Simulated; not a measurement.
# Zone-centre vibrations of SrO

SrO (space group P6₃/mmc, No. 194); a = 4.189 Å and c = 5.050 Å. Zone-centre modes computed with LDA by linear response, at the computed lattice constants. Each line is drawn with a width of 10 cm⁻¹, chosen for the plot; the lines are those of transverse modes, and the longitudinal ones of polar modes lie higher.

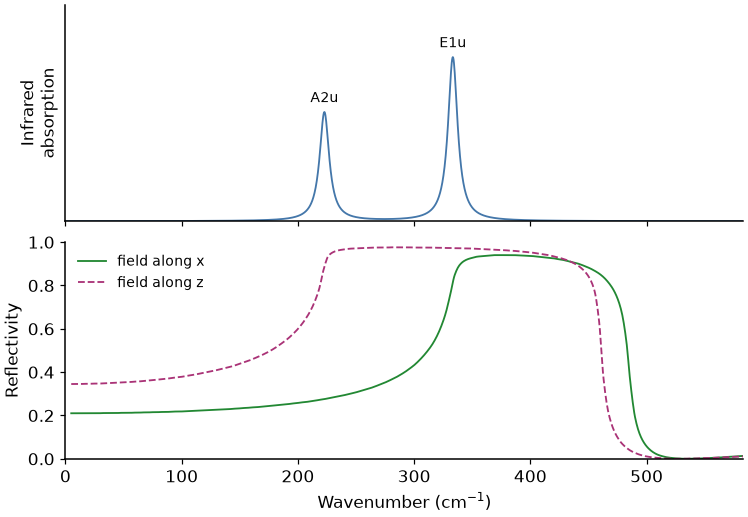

Of the 12 modes at the zone centre three are acoustic. The other 9 lie at six frequencies. In the infrared spectrum the E1u mode at 333.3 cm⁻¹ is the strongest. With the field along x more than 80 % of the light is reflected from about 335 to 470 cm⁻¹: the reststrahlen band. The reflectivity treats each mode as an oscillator whose damping is assumed to be 2 % of its frequency.

SrO normally takes another structure (Fm3̄m).

The run (DFPT phonons, LDA, SrO, 4 atoms, k-mesh 9×9×6, cutoff 420 eV) took 54 s on 2 threads of Intel Xeon 6975P-C (Granite Rapids), shared host.
